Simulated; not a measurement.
## Al2Cu: geometry relaxation

System: Al2Cu (I4/mmm, 3 atoms in the cell).
Method: DFT PBEsol, scalar-relativistic, plane waves, PAW, no spin polarisation.

The structure derives from a Materials Project entry.

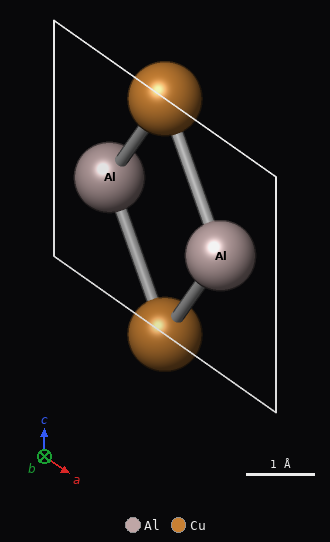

Figure 1. The input geometry (ball-and-stick view of the cell of the calculation, along the b axis).

## Input
```yaml
crystal:
  lattice:
    - [-2.0303375, 2.0303375, 2.851094]
    - [2.0303375, -2.0303375, 2.851094]
    - [2.0303375, 2.0303375, -2.851094]
  atoms:
    - { symbol: Al, position: [0.75, 0.25, 0.5] }
    - { symbol: Al, position: [0.25, 0.75, 0.5] }
    - { symbol: Cu, position: [0.5, 0.5, 0.0] }
basis:
  ecutwfc: 420
kpoints:
  mp_grid: { grid: [14, 14, 14] }
hamiltonian:
  xc: pbesol
scf:
  occupations: { method: gaussian, width: 0.1 }
output:
  forces: true
  stress: true
  eigenvalues: true
relax:
  adjacent_minimum: "off"
  f_tol: 0.005
  max_steps: 80
  cell: { stress_tol: 0.05 }
```

Command:
```bash
dft run input.yaml --threads 1 --pin off --max-ram 2560MiB --backend cpu --events-out ev --progress --plain --runs-dir out
```

## Log
```
Engine: dft, x86_64-unknown-linux-gnu
Pseudopotentials: kind: paw
Pseudopotential: Al, paw, valence charge 3, recommended cutoff 420 eV (normal), Al.paw
Pseudopotential: Cu, paw, valence charge 19, recommended cutoff 420 eV (normal), Cu.paw
Functional definition: PBEsol
  exchange = pbesol_x
  correlation = pbesol_c
Crystal: 3 atoms, lattice volume = 47.012 Å³
Basis set: ecut = 420 eV, 925 PW (Γ), exchange–correlation on 60×60×60 points (8 copies of the dense FFT grid, shifted against one another)
Bands: 17, of which v1, the nominal top of the filled ones, is band 13 counted from 1 (12 counted from 0)
Symmetry: 16 space group operations
Space group: I4/mmm (ITA 139), of the structure as read, at distance tolerance 3.6e-5 Å
k-points: 244 of 2744
Non-local potential: Al, projectors of the file, l = 0: 2, l = 1: 2, l = 2: 1
Non-local potential: Cu, projectors of the file, l = 0: 3, l = 1: 2, l = 2: 3, l = 3: 1
PAW form: soft (Blöchl's): semilocal exchange-correlation on the pseudo side does not see the compensation charge
PAW frozen core: Al, regenerated for the run's functional, and the local potential with it (the file was generated under x = pbe(κ = 0.804, μ = 0.2195149727645171), c = pbe(β = 0.06672455060314922))
PAW frozen core: Cu, regenerated for the run's functional, and the local potential with it (the file was generated under x = pbe(κ = 0.804, μ = 0.2195149727645171), c = pbe(β = 0.06672455060314922))
PAW one-centre angular grid: Al, 110 points (default); XC on 64 Gauss nodes
PAW one-centre angular grid: Cu, 590 points (default); XC on 64 Gauss nodes
Initial density: superposition of atomic densities (neutral atoms: chi_scale 0, normalization atom), corrected by the library's trained network
Initial wavefunctions: pseudopotential atomic-orbital guess
Functional: x = pbesol(κ = 0.804, μ = 0.12345679012345678), c = pbesol(β = 0.046)
SCF iter   1: F=—  HF=-7638.419517 eV  |F-HF|=—  |Δ(HF+E_count)|=         —  Δρ=8.40e-3  dr2=1.83e-2  ethr=1.77e-3  ⟨swp⟩=5.2  Hψ=20938  notcnv=0
preconditioner: auto → Kerker (q_TF=auto, 2.456 Å⁻¹)  [metal: Δε(μ)=0.008 eV  Ē_g=8.415 eV  σ=0.100 eV  W_gap=0.04  n_scr=14 (ndim 8)  ℏωp=22.3 eV  f_vac=0.002  D(μ)=1.01/eV (n_scr^D=8)]
SCF iter   2: F=—  HF=-7638.416195 eV  |F-HF|=—  |Δ(HF+E_count)|=   3.32e-3  Δρ=1.21e-3  dr2=7.69e-4  ethr=7.32e-5  ⟨swp⟩=2.0  Hψ=8332  notcnv=0  defer=18
SCF iter   3: F=—  HF=-7638.416120 eV  |F-HF|=—  |Δ(HF+E_count)|=   7.44e-5  Δρ=1.04e-3  dr2=5.20e-4  ethr=3.08e-6  ⟨swp⟩=2.1  Hψ=5365  notcnv=0  defer=18
SCF iter   4: F=—  HF=-7638.416171 eV  |F-HF|=—  |Δ(HF+E_count)|=   5.04e-5  Δρ=3.66e-4  dr2=9.48e-5  ethr=2.08e-6  ⟨swp⟩=1.0  Hψ=4075  notcnv=0  defer=18
SCF iter   5: F=—  HF=-7638.416172 eV  |F-HF|=—  |Δ(HF+E_count)|=   1.62e-6  Δρ=6.52e-5  dr2=3.44e-6  ethr=3.79e-7  ⟨swp⟩=1.2  Hψ=4173  notcnv=0  defer=18
SCF iter   6: F=—  HF=-7638.416172 eV  |F-HF|=—  |Δ(HF+E_count)|=   2.91e-7  Δρ=3.02e-5  dr2=5.30e-7  ethr=1.38e-8  ⟨swp⟩=2.5  Hψ=6188  notcnv=0  defer=18
SCF iter   7: F=-7638.416172 eV  HF=-7638.416172 eV  |F-HF|=1.92e-8  |Δ(HF+E_count)|=   1.34e-7  Δρ=4.09e-6  dr2=9.79e-9  ethr=4.00e-10  ⟨swp⟩=4.8  Hψ=14633  notcnv=0
SCF 1 converged in 7 iterations: F = -7638.416172 eV  dr2 = 9.79e-9
  greatest PAW one-centre occupation: 1.000 electrons in one spin orbital (limit 2), on the Cu atom at site 2 (counted from 0), in its partial waves of l = 0
relax step   1: F+E_penalty+E_count = -7638.41617185 eV  Δ(F+E_penalty+E_count) = +0.000e0 eV  max|allowed force component| = 3.469e-18 eV/Å  Δτ_max = 0.0000 Å  P = -0.149 GPa  Ω = 47.012 Å³  (7 SCF iters, dr2 threshold 1.00e-7 eV, accepted)
Crystal: 3 atoms, lattice volume = 46.965 Å³
Basis set: ecut = 420 eV, 941 PW (Γ), exchange–correlation on 60×60×60 points (8 copies of the dense FFT grid, shifted against one another)
Initial density: handed on by an earlier stage of this run
Initial wavefunctions: those handed on with the density
iter 1 solved again at ethr=3.68e-7 eV; its pass at ethr=3.10e-3 eV (dr2=9.19e-5 eV) is discarded
SCF iter   1: F=—  HF=-7638.416669 eV  |F-HF|=—  |Δ(HF+E_count)|=         —  Δρ=4.43e-4  dr2=7.28e-5  ethr=3.68e-7  ⟨swp⟩=2.1  Hψ=22900  notcnv=0
preconditioner: auto → Kerker (q_TF=auto, 2.456 Å⁻¹)  [metal: Δε(μ)=0.043 eV  Ē_g=8.468 eV  σ=0.100 eV  W_gap=0.24  n_scr=14 (ndim 8)  ℏωp=22.3 eV  f_vac=0.000  D(μ)=1.02/eV (n_scr^D=8)]
SCF iter   2: F=—  HF=-7638.416656 eV  |F-HF|=—  |Δ(HF+E_count)|=   1.26e-5  Δρ=1.49e-4  dr2=9.92e-6  ethr=2.91e-7  ⟨swp⟩=2.4  Hψ=5404  notcnv=0
SCF iter   3: F=—  HF=-7638.416653 eV  |F-HF|=—  |Δ(HF+E_count)|=   2.67e-6  Δρ=1.01e-4  dr2=4.63e-6  ethr=3.97e-8  ⟨swp⟩=2.3  Hψ=6204  notcnv=0
iter 4 did not close the SCF: its close was put off for the readings that it lacked (scf_convergence_deferred on its scf_iter line)
SCF iter   4: F=-7638.416653 eV  HF=-7638.416653 eV  |F-HF|=6.09e-8  |Δ(HF+E_count)|=   8.64e-7  Δρ=2.40e-5  dr2=1.83e-7  ethr=1.85e-8  ⟨swp⟩=2.7  Hψ=6161  notcnv=0
iter 5 did not close the SCF: its close was put off for the readings that it lacked (scf_convergence_deferred on its scf_iter line)
SCF iter   5: F=-7638.416653 eV  HF=-7638.416653 eV  |F-HF|=2.40e-9  |Δ(HF+E_count)|=   2.65e-8  Δρ=2.31e-6  dr2=3.68e-9  ethr=7.33e-10  ⟨swp⟩=1.9  Hψ=5372  notcnv=0
SCF iter   6: F=-7638.416653 eV  HF=-7638.416653 eV  |F-HF|=2.96e-10  |Δ(HF+E_count)|=   2.15e-9  Δρ=8.27e-7  dr2=4.93e-10  ethr=1.47e-11  ⟨swp⟩=1.5  Hψ=11508  notcnv=0
SCF 2 converged in 6 iterations: F = -7638.416653 eV  dr2 = 4.93e-10
relax step   2: F+E_penalty+E_count = -7638.41665254 eV  Δ(F+E_penalty+E_count) = -4.807e-4 eV  max|allowed force component| = 1.735e-17 eV/Å  Δτ_max = 0.0000 Å  P = -0.048 GPa  Ω = 46.965 Å³  energy of the carried Pulay correction = +1.778e-5 eV  (6 SCF iters, dr2 threshold 3.00e-7 eV, accepted)
Crystal: 3 atoms, lattice volume = 46.943 Å³
iter 1 solved again at ethr=6.13e-8 eV; its pass at ethr=3.10e-3 eV (dr2=1.53e-5 eV) is discarded
SCF iter   1: F=—  HF=-7638.416697 eV  |F-HF|=—  |Δ(HF+E_count)|=         —  Δρ=1.90e-4  dr2=1.30e-5  ethr=6.13e-8  ⟨swp⟩=2.1  Hψ=22739  notcnv=0
preconditioner: auto → Kerker (q_TF=auto, 2.456 Å⁻¹)  [metal: Δε(μ)=0.047 eV  Ē_g=8.473 eV  σ=0.100 eV  W_gap=0.26  n_scr=14 (ndim 8)  ℏωp=22.3 eV  f_vac=0.000  D(μ)=1.02/eV (n_scr^D=8)]
SCF iter   2: F=—  HF=-7638.416694 eV  |F-HF|=—  |Δ(HF+E_count)|=   3.34e-6  Δρ=5.23e-5  dr2=1.26e-6  ethr=5.22e-8  ⟨swp⟩=2.3  Hψ=5306  notcnv=0
SCF iter   3: F=—  HF=-7638.416694 eV  |F-HF|=—  |Δ(HF+E_count)|=   4.18e-7  Δρ=3.91e-5  dr2=7.21e-7  ethr=5.02e-9  ⟨swp⟩=2.3  Hψ=6574  notcnv=0
SCF iter   4: F=—  HF=-7638.416694 eV  |F-HF|=—  |Δ(HF+E_count)|=   1.26e-7  Δρ=9.43e-6  dr2=2.86e-8  ethr=2.88e-9  ⟨swp⟩=2.7  Hψ=6139  notcnv=0
iter 5 did not close the SCF: its close was put off for the readings that it lacked (scf_convergence_deferred on its scf_iter line)
SCF iter   5: F=-7638.416694 eV  HF=-7638.416694 eV  |F-HF|=2.18e-10  |Δ(HF+E_count)|=   1.06e-9  Δρ=1.03e-6  dr2=7.48e-10  ethr=1.14e-10  ⟨swp⟩=2.3  Hψ=6065  notcnv=0
SCF iter   6: F=-7638.416694 eV  HF=-7638.416694 eV  |F-HF|=7.19e-11  |Δ(HF+E_count)|=  4.40e-10  Δρ=3.69e-7  dr2=1.15e-10  ethr=2.99e-12  ⟨swp⟩=2.0  Hψ=12633  notcnv=0
SCF 3 converged in 6 iterations: F = -7638.416694 eV  dr2 = 1.15e-10
relax step   3: F+E_penalty+E_count = -7638.41669359 eV  Δ(F+E_penalty+E_count) = -4.105e-5 eV  max|allowed force component| = 8.095e-18 eV/Å  Δτ_max = 0.0000 Å  P = +0.000 GPa  Ω = 46.943 Å³  energy of the carried Pulay correction = +2.604e-5 eV  (6 SCF iters, dr2 threshold 2.74e-8 eV, accepted)
Initial wavefunctions: pseudopotential atomic-orbital guess (no wavefunctions were taken with the density)
iter 1 solved again at ethr=4.02e-8 eV; its pass at ethr=3.10e-3 eV (dr2=1.01e-5 eV) is discarded
SCF iter   1: F=—  HF=-7638.416672 eV  |F-HF|=—  |Δ(HF+E_count)|=         —  Δρ=1.03e-4  dr2=1.05e-7  ethr=4.02e-8  ⟨swp⟩=3.0  Hψ=31912  notcnv=0
preconditioner: auto → Kerker (q_TF=auto, 2.456 Å⁻¹)  [metal: Δε(μ)=0.046 eV  Ē_g=8.474 eV  σ=0.100 eV  W_gap=0.26  n_scr=14 (ndim 8)  ℏωp=22.3 eV  f_vac=0.000  D(μ)=1.02/eV (n_scr^D=8)]
SCF iter   2: F=—  HF=-7638.416677 eV  |F-HF|=—  |Δ(HF+E_count)|=   5.48e-6  Δρ=5.24e-5  dr2=2.70e-8  ethr=4.19e-10  ⟨swp⟩=1.7  Hψ=4793  notcnv=0
SCF iter   3: F=—  HF=-7638.416678 eV  |F-HF|=—  |Δ(HF+E_count)|=   7.96e-7  Δρ=8.12e-7  dr2=1.41e-10  ethr=1.08e-10  ⟨swp⟩=1.0  Hψ=4148  notcnv=0
iter 4 did not close the SCF: its close was put off for the readings that it lacked (scf_convergence_deferred on its scf_iter line)
SCF iter   4: F=-7638.416678 eV  HF=-7638.416678 eV  |F-HF|=1.09e-11  |Δ(HF+E_count)|=  5.64e-11  Δρ=2.01e-7  dr2=1.96e-11  ethr=1.00e-12  ⟨swp⟩=2.3  Hψ=6457  notcnv=0
iter 5 did not close the SCF: its close was put off for the readings that it lacked (scf_convergence_deferred on its scf_iter line)
SCF iter   5: F=-7638.416678 eV  HF=-7638.416678 eV  |F-HF|=9.09e-13  |Δ(HF+E_count)|=  1.82e-12  Δρ=1.00e-7  dr2=6.01e-12  ethr=1.00e-12  ⟨swp⟩=1.0  Hψ=4148  notcnv=0
iter 6 did not close the SCF: its close was put off for the readings that it lacked (scf_convergence_deferred on its scf_iter line)
SCF iter   6: F=-7638.416678 eV  HF=-7638.416678 eV  |F-HF|=9.09e-13  |Δ(HF+E_count)|=  9.09e-13  Δρ=2.79e-8  dr2=4.40e-13  ethr=1.00e-12  ⟨swp⟩=1.0  Hψ=4148  notcnv=0
iter 7 did not close the SCF: its close was put off for the readings that it lacked (scf_convergence_deferred on its scf_iter line)
SCF iter   7: F=-7638.416678 eV  HF=-7638.416678 eV  |F-HF|=9.09e-13  |Δ(HF+E_count)|=  9.09e-13  Δρ=5.28e-9  dr2=2.86e-14  ethr=1.00e-12  ⟨swp⟩=1.0  Hψ=4148  notcnv=0
SCF iter   8: F=-7638.416678 eV  HF=-7638.416678 eV  |F-HF|=2.73e-12  |Δ(HF+E_count)|=  1.82e-12  Δρ=2.68e-9  dr2=3.19e-15  ethr=1.00e-12  ⟨swp⟩=2.2  Hψ=12210  notcnv=0
SCF 4 converged in 8 iterations: F = -7638.416678 eV  dr2 = 3.19e-15
relax step   4: F+E_penalty+E_count = -7638.41667804 eV  Δ(F+E_penalty+E_count) = +1.555e-5 eV  max|allowed force component| = 3.469e-18 eV/Å  Δτ_max = 0.0000 Å  P = -0.000 GPa  Ω = 46.943 Å³  stress off target by 5.23e-3 GPa  SCF on the basis re-selected at this cell (its energy is not comparable with the rows above)  (8 SCF iters)
```

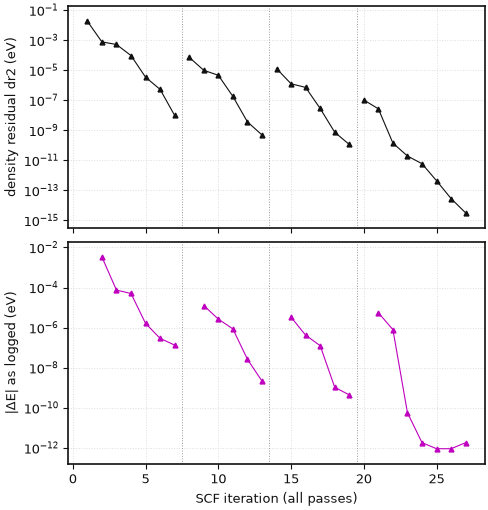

Figure 2. Convergence of the self-consistent field: density residual dr2 and size of the energy change against the SCF iteration. The dotted lines part the SCF passes of the relaxation: geometry steps, rejected trials and re-solves on a re-selected basis. The passes take 7, 6, 6 and 8 iterations.

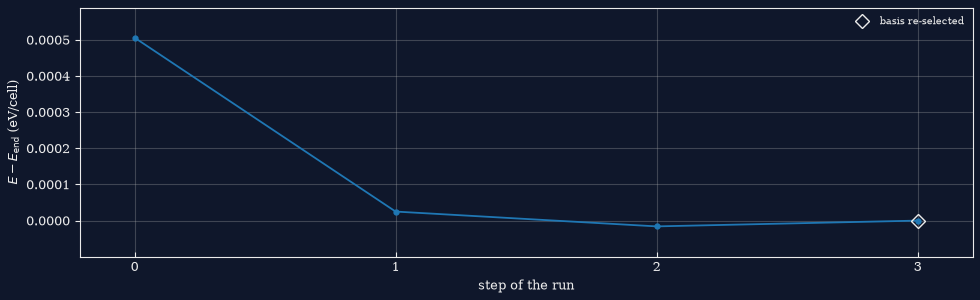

Figure 3. Progress of the relaxation, step by step (the first geometry is step 0 here and step 1 in the log). No atom moves by more than 0.005 Å relative to the cell. After 2 geometry steps the energy has fallen by 0.5 meV per cell of the calculation. All forces vanish by symmetry, so only the cell relaxes. The pressure goes from −0.15 to 0.00 GPa. A last SCF at the same geometry on a re-selected plane-wave basis shifts the energy by +0.0 meV per cell of the calculation.

```
basis re-selected at this cell: Δ(F+E_penalty+E_count) = +1.555e-5 eV, ΔP = -0.000 GPa vs the last step (what re-selecting the basis moved, of the pressure what is left beyond the Pulay correction that the steps carried, after the strain that the cell walked since its last selection, with what the two solves' SCF thresholds leave and, on support functions, any second-order correction that the steps lacked; it is no measure of the basis error at this ecutwfc). This SCF's stress stands 5.23e-3 GPa from its target on what of the cell is left free (relax.cell.stress_tol is 5.00e-2 GPa) and its largest allowed force component is 3.47e-18 eV/Å (relax.f_tol is 5.00e-3 eV/Å): within both
SCF converged after 8 iterations
Free energy (F): -7638.416678 eV
Harris-Foulkes:  -7638.416678 eV  (|F-HF|=2.73e-12)
Internal energy: -7638.411580 eV  (E = F + TS)
E sigma→0 (E₀):  -7638.414129 eV
Entropy (-TS):   -0.005098 eV (-1.699 meV/atom)
Fermi energy:    9.368407 eV
--- Per-component energies (eV) ---
  E_band       = -491.094488
  E_kinetic    = 346.905218
  E_local      = -5881.529339  (includes V_loc(G=0)·N_el)
  E_nonlocal   = 403.692697
  E_hartree    = 2629.855238
  E_xc         = -169.333480
  E_vxc        = -175.745921  (∫ρ·V_xc dr)
  E_paw        = -2528.909768  (= ΣΔE_a)
  E_vpaw       = -444.127841  (= ΣTr[D̂ρ^β])
  E_aug_tail   = 0.000228  (compensation charges beyond the density's cutoff)
  E_ewald      = -2439.336853
  E_core_change = 0.244480  (= ΣΔE_core)
  E_smearing   = -0.005098  (= −TS)
  E_closure    = 0.000000  (closes the sum)
  Σ components = -7638.416678   (vs F -7638.416678, Δ=0.00e0)
--- Forces (eV/Å), atoms counted from 1 ---
  atom   1  Al    -0.00000000     0.00000000     0.00000000
  atom   2  Al    -0.00000000    -0.00000000     0.00000000
  atom   3  Cu    -0.00000000     0.00000000     0.00000000
  max |Σ_I F_I| component: 1.04e-17 eV/Å
--- Stress (GPa, compression-positive) ---
       -0.002974      -0.000000      -0.000000
       -0.000000      -0.002974       0.000000
        0.000000      -0.000000       0.005229
  P = ⅓ Tr σ = -0.0002 GPa (-0.002 kbar)
--- Band table (eV; the first three rows and the last of 244) ---
  k-point 0: bands = ["-104.2080", "-61.7063", "-61.7063", "-61.7063", "-0.9476", "4.7703", "4.7704", "4.7704", "5.3499", "5.3500", "12.2422", "12.2422", "12.2429", "12.3567", "12.3577", "12.3577", "13.7434"]
  k-point 1: bands = ["-104.2080", "-61.7063", "-61.7063", "-61.7063", "-0.8554", "4.7420", "4.7846", "4.7846", "5.3330", "5.3581", "11.1336", "11.1344", "11.8750", "11.9029", "13.5932", "13.5941", "14.3711"]
  k-point 2: bands = ["-104.2080", "-61.7063", "-61.7063", "-61.7063", "-0.5795", "4.6622", "4.8281", "4.8282", "5.2824", "5.3810", "10.1055", "10.1063", "10.9275", "11.2427", "13.3478", "14.9812", "14.9823"]
  k-point 243: bands = ["-104.2080", "-61.7064", "-61.7064", "-61.7064", "3.1859", "3.4510", "4.1893", "5.2855", "5.2855", "5.5155", "5.6129", "7.3582", "7.3582", "9.7951", "10.8695", "18.3805", "20.1016"]
--- Relaxed structure (3 steps of the walk, 3 accepted, 1 SCFs on fresh bases) ---
  F+E_penalty+E_count = -7638.41667804 eV   max|allowed force component| = 3.469e-18 eV/Å   (the final SCF, on the basis selected at the relaxed cell)
  cell:  # Å, volume = 46.9435 Å³
    - [-2.0246315491827604, 2.0246315491827604, 2.863013660653313]
    - [2.0246315491827604, -2.0246315491827604, 2.863013660653313]
    - [2.0246315491827604, 2.0246315491827604, -2.863013660653313]
  atoms:
    - { symbol: Al, position: [0.75, 0.25, 0.5] }
    - { symbol: Al, position: [0.25, 0.75, 0.5] }
    - { symbol: Cu, position: [0.5, 0.5, 2.1317617841023072e-36] }
```

## Trajectory as extended XYZ (Å, eV, eV/Å), 4 frames, from step=1 to step=4
```
3
Lattice="-2.0303 2.0303 2.8511 2.0303 -2.0303 2.8511 2.0303 2.0303 -2.8511" Properties=species:S:1:pos:R:3:forces:R:3 step=1 energy=-7638.41617 pressure_GPa=-0.15
Al    0.0000    2.0303    1.4255    0.0000   0.0000   0.0000
Al    2.0303    0.0000    1.4255    0.0000   0.0000   0.0000
Cu    0.0000    0.0000    2.8511    0.0000   0.0000   0.0000
3
Lattice="-2.0261 2.0261 2.8601 2.0261 -2.0261 2.8601 2.0261 2.0261 -2.8601" Properties=species:S:1:pos:R:3:forces:R:3 step=2 energy=-7638.41665 pressure_GPa=-0.05
Al    0.0000    2.0261    1.4301    0.0000   0.0000   0.0000
Al    2.0261    0.0000    1.4301    0.0000   0.0000   0.0000
Cu    0.0000    0.0000    2.8601    0.0000   0.0000   0.0000
3
Lattice="-2.0246 2.0246 2.8630 2.0246 -2.0246 2.8630 2.0246 2.0246 -2.8630" Properties=species:S:1:pos:R:3:forces:R:3 step=3 energy=-7638.41669 pressure_GPa=0.00
Al    0.0000    2.0246    1.4315    0.0000   0.0000   0.0000
Al    2.0246    0.0000    1.4315    0.0000   0.0000   0.0000
Cu    0.0000    0.0000    2.8630    0.0000   0.0000   0.0000
3
Lattice="-2.0246 2.0246 2.8630 2.0246 -2.0246 2.8630 2.0246 2.0246 -2.8630" Properties=species:S:1:pos:R:3:forces:R:3 step=4 energy=-7638.41668 pressure_GPa=-0.00
Al    0.0000    2.0246    1.4315    0.0000   0.0000   0.0000
Al    2.0246    0.0000    1.4315    0.0000   0.0000   0.0000
Cu    0.0000    0.0000    2.8630    0.0000   0.0000   0.0000
```

## Summary

- outcome: converged
- space group (tolerance 0.01 Å): I4/mmm (139) → Fm-3m (225)
- electrons treated: 25
- free energy: −7638.4167 eV
- Fermi energy: 9.368 eV
- gap on the k-point mesh: none (metallic)
- pressure: 0.00 GPa
- final volume: 46.94 Å³
- largest force (length of the vector) at the end: under 0.001 eV/Å
- final cell: a = 4.049 Å, b = 4.049 Å, c = 4.049 Å, α = 120.00°, β = 120.00°, γ = 90.00°
- hardware: 1 thread of Intel Xeon (Sapphire Rapids), 32 GiB of memory available, shared host
- wall time: 30 s
- peak memory: 0.54 GiB
